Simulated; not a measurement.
# Single-point calculation, with input and output: LaSF

- system: LaSF (6 atoms in the cell)
- method: DFT PBE, scalar-relativistic, plane waves, PAW, no spin polarisation

The structure derives from an entry of the Crystallography Open Database. Figures and captions count atoms from 1; the log counts them from 0 in places.

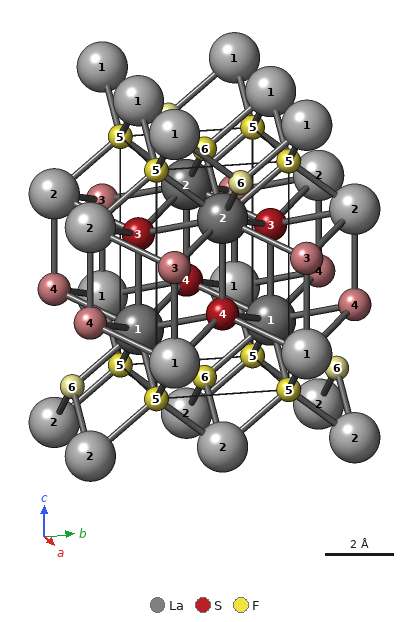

The structure (ball-and-stick view of the cell of the calculation, seen slightly off an axis; neighbours outside the cell are drawn fainter; atoms are numbered from 1 in the order of the input).

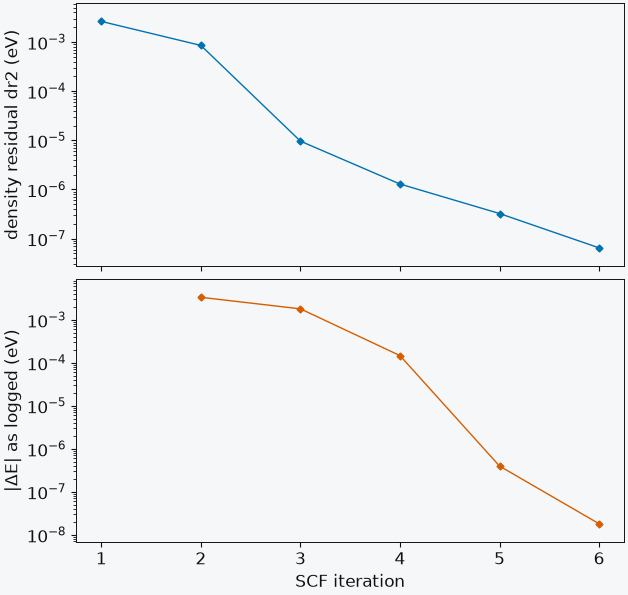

Convergence of the self-consistent field: density residual dr2 and size of the energy change against the SCF iteration. The residual falls at every step.

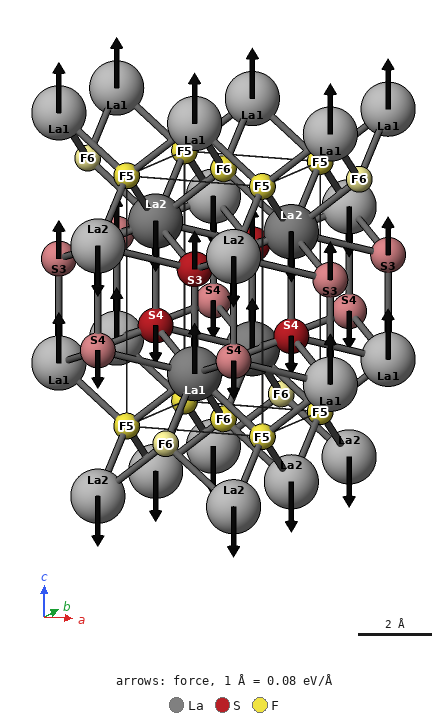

Forces on the atoms as black arrows (ball-and-stick view of the cell of the calculation, seen slightly off an axis; neighbours outside the cell are drawn fainter; atoms are numbered from 1 in the order of the input). The largest act on La1, La2 (0.11 eV/Å); S3, S4 (0.09 eV/Å). The geometry is not a stationary point of this energy.

The input that produced these results follows, with the program's output.

**The input**
```yaml
crystal:
  lattice:
    - [4.05322145, 0.0, 0.0]
    - [0.0, 4.05322145, 0.0]
    - [0.0, 0.0, 6.99285547]
  atoms:
    - { symbol: La, position: [0.5, 0.0, 0.2305] }
    - { symbol: La, position: [0.0, 0.5, 0.7695] }
    - { symbol: S, position: [0.5, 0.0, 0.648] }
    - { symbol: S, position: [0.0, 0.5, 0.352] }
    - { symbol: F, position: [0.0, 0.0, 0.0] }
    - { symbol: F, position: [0.5, 0.5, 0.0] }
basis:
  ecutwfc: 420
kpoints:
  mp_grid: { grid: [4, 4, 4] }
hamiltonian:
  xc: pbe
scf:
  occupations: { method: gaussian, width: 0.1 }
output:
  forces: true
  stress: true
  eigenvalues: true
```

Launch command:
```bash
dft run input.yaml --threads 8 --pin off --max-ram 14336MiB --backend cpu --events-out ev --progress --plain --runs-dir out
```

**Log**
```
Engine: dft, aarch64-unknown-linux-gnu
Pseudopotentials: kind: paw
Pseudopotential: La, paw, valence charge 11, recommended cutoff 420 eV (normal), La.paw
Pseudopotential: S, paw, valence charge 6, recommended cutoff 420 eV (normal), S.paw
Pseudopotential: F, paw, valence charge 7, recommended cutoff 420 eV (normal), F.paw
Functional definition: PBE
  parameter kappa = 0.804
  parameter beta = 0.06672455060314922
  exchange = pbe_x(kappa = kappa, mu = beta*pi^2/3)
  correlation = pbe_c(beta = beta)
Crystal: 6 atoms, lattice volume = 114.883 Å³
Basis set: ecut = 420 eV, 2255 PW (Γ), exchange–correlation on 60×60×96 points (8 copies of the dense FFT grid, shifted against one another)
Bands: 30, of which v1, the nominal top of the filled ones, is band 24 counted from 1 (23 counted from 0)
Symmetry: 16 space group operations
Space group: P4/nmm (ITA 129), of the structure as read, at distance tolerance 4.9e-5 Å
k-points: 18 of 64
Non-local potential: La, projectors of the file, l = 0: 3, l = 1: 2, l = 2: 2, l = 3: 3
Non-local potential: S, projectors of the file, l = 0: 2, l = 1: 2, l = 2: 2
Non-local potential: F, projectors of the file, l = 0: 2, l = 1: 2, l = 2: 1
PAW form: soft (Blöchl's): semilocal exchange-correlation on the pseudo side does not see the compensation charge
PAW one-centre angular grid: La, 590 points (default); XC on 64 Gauss nodes
PAW one-centre angular grid: S, 110 points (default); XC on 64 Gauss nodes
PAW one-centre angular grid: F, 110 points (default); XC on 64 Gauss nodes
Initial density: superposition of atomic densities (neutral atoms: chi_scale 0, normalization atom), corrected by the library's trained network
Initial wavefunctions: pseudopotential atomic-orbital guess
Functional: x = pbe(κ = 0.804, μ = 0.2195149727645171), c = pbe(β = 0.06672455060314922)
SCF iter   1: F=—  HF=-15934.110813 eV  |F-HF|=—  |Δ(HF+E_count)|=         —  Δρ=2.93e-3  dr2=2.62e-3  ethr=1.77e-3  ⟨swp⟩=5.1  Hψ=2340  notcnv=0
preconditioner: auto → Resta (q_TF=auto, 2.359 Å⁻¹)  ε∞=5.3  [insulator: Δε(μ)=1.503 eV  Ē_g=10.617 eV  σ=0.100 eV  W_gap=1.00  n_scr=20 (ndim 8)  ℏωp=21.9 eV  f_vac=0.000  D(μ)=0.00/eV (n_scr^D=0)  ε∞_Penn≈5.3]
SCF iter   2: F=—  HF=-15934.114152 eV  |F-HF|=—  |Δ(HF+E_count)|=   3.34e-3  Δρ=1.65e-3  dr2=8.51e-4  ethr=5.46e-6  ⟨swp⟩=2.1  Hψ=1089  notcnv=0
SCF iter   3: F=—  HF=-15934.115952 eV  |F-HF|=—  |Δ(HF+E_count)|=   1.80e-3  Δρ=1.01e-4  dr2=9.61e-6  ethr=1.77e-6  ⟨swp⟩=2.0  Hψ=898  notcnv=0
SCF iter   4: F=—  HF=-15934.116099 eV  |F-HF|=—  |Δ(HF+E_count)|=   1.47e-4  Δρ=2.67e-5  dr2=1.29e-6  ethr=2.00e-8  ⟨swp⟩=2.0  Hψ=959  notcnv=0
SCF iter   5: F=—  HF=-15934.116100 eV  |F-HF|=—  |Δ(HF+E_count)|=   3.96e-7  Δρ=1.62e-5  dr2=3.24e-7  ethr=2.68e-9  ⟨swp⟩=2.3  Hψ=841  notcnv=0
SCF iter   6: F=-15934.116100 eV  HF=-15934.116100 eV  |F-HF|=3.41e-8  |Δ(HF+E_count)|=   1.80e-8  Δρ=9.41e-6  dr2=6.49e-8  ethr=2.08e-10  ⟨swp⟩=10.0  Hψ=2634  notcnv=0
SCF 1 converged in 6 iterations: F = -15934.116100 eV  dr2 = 6.49e-8
  greatest PAW one-centre occupation: 0.972 electrons in one spin orbital (limit 2), on the La atom at site 1 (counted from 0), in its partial waves of l = 0
SCF converged after 6 iterations
Free energy (F): -15934.116100 eV
Harris-Foulkes:  -15934.116100 eV  (|F-HF|=3.41e-8)
Internal energy: -15934.116100 eV  (E = F + TS)
E sigma→0 (E₀):  -15934.116100 eV
Fermi energy:    9.883856 eV
--- Per-component energies (eV) ---
  E_band       = -80.761445
  E_kinetic    = 1011.048659
  E_local      = -2126.226464  (includes V_loc(G=0)·N_el)
  E_nonlocal   = 395.917766
  E_hartree    = 793.646556
  E_xc         = -635.006365
  E_vxc        = -677.772786  (∫ρ·V_xc dr)
  E_paw        = -12435.754058  (= ΣΔE_a)
  E_vpaw       = -271.034804  (= ΣTr[D̂ρ^β])
  E_aug_tail   = 0.004153  (compensation charges beyond the density's cutoff)
  E_ewald      = -2937.746348
  E_smearing   = -0.000000  (= −TS)
  E_closure    = -0.000000  (closes the sum)
  Σ components = -15934.116100   (vs F -15934.116100, Δ=0.00e0)
--- Forces (eV/Å), atoms counted from 1 ---
  atom   1  La    -0.00000000     0.00000000     0.11422716
  atom   2  La     0.00000000     0.00000000    -0.11422716
  atom   3  S      0.00000000     0.00000000     0.08678950
  atom   4  S     -0.00000000     0.00000000    -0.08678950
  atom   5  F      0.00000000     0.00000000    -0.00000000
  atom   6  F      0.00000000     0.00000000     0.00000000
  max |Σ_I F_I| component: 1.39e-17 eV/Å
--- Stress (GPa, compression-positive) ---
        0.464891       0.000000      -0.000000
        0.000000       0.464891      -0.000000
       -0.000000      -0.000000       0.866486
  P = ⅓ Tr σ = 0.5988 GPa (5.988 kbar)
--- Band table (eV; the first three rows and the last of 18) ---
  k-point 0: bands = ["-22.4199", "-22.3417", "-14.3696", "-13.9864", "-6.0645", "-6.0369", "-6.0369", "-5.9617", "-5.8847", "-5.8847", "-1.7496", "-1.5532", "3.6820", "3.6820", "3.8476", "3.9744", "4.8537", "4.8537", "6.9569", "7.8719", "7.8719", "9.1042", "9.1042", "9.1327", "10.6348", "11.8664", "12.2914", "12.2914", "12.2941", "12.3929"]
  k-point 1: bands = ["-22.4152", "-22.3465", "-14.3689", "-13.9864", "-6.2101", "-6.0237", "-6.0237", "-5.8986", "-5.8986", "-5.8058", "-1.7938", "-1.5093", "3.6913", "3.6913", "3.8442", "3.9751", "4.8381", "4.8381", "6.9879", "7.9240", "7.9240", "8.7922", "9.0587", "9.0587", "10.8050", "11.6948", "12.2972", "12.2972", "12.3080", "12.3364"]
  k-point 2: bands = ["-22.4097", "-22.3520", "-14.3683", "-13.9864", "-6.2845", "-6.0066", "-6.0066", "-5.9164", "-5.9164", "-5.7210", "-1.8299", "-1.4734", "3.7008", "3.7008", "3.8409", "3.9731", "4.8224", "4.8224", "7.0550", "7.9813", "7.9813", "8.4494", "9.0076", "9.0076", "11.1565", "11.3354", "12.3038", "12.3038", "12.3112", "12.3366"]
  k-point 17: bands = ["-22.3011", "-22.3011", "-14.2849", "-14.2849", "-6.3453", "-6.3453", "-6.1449", "-6.1449", "-5.9661", "-5.9661", "-1.5822", "-1.5822", "3.5075", "3.5075", "4.3656", "4.3656", "4.9772", "4.9772", "6.7259", "6.7259", "8.0997", "8.0997", "8.6758", "8.6758", "12.2016", "12.2016", "12.3059", "12.3059", "12.3370", "12.3370"]
```

**Summary**

```tsv
quantity	value
outcome	converged
space group (tolerance 0.01 Å)	P4/nmm (129)
electrons treated	48
free energy	−15934.1161 eV
Fermi energy	9.884 eV
gap on the k-point mesh	1.50 eV
pressure	0.60 GPa
largest force (length of the vector)	0.114 eV/Å
hardware	8 threads of Arm Neoverse V1, 24 GiB of memory available, shared host
wall time	0.82 s (CPU time 5 s)
peak memory	0.54 GiB
```
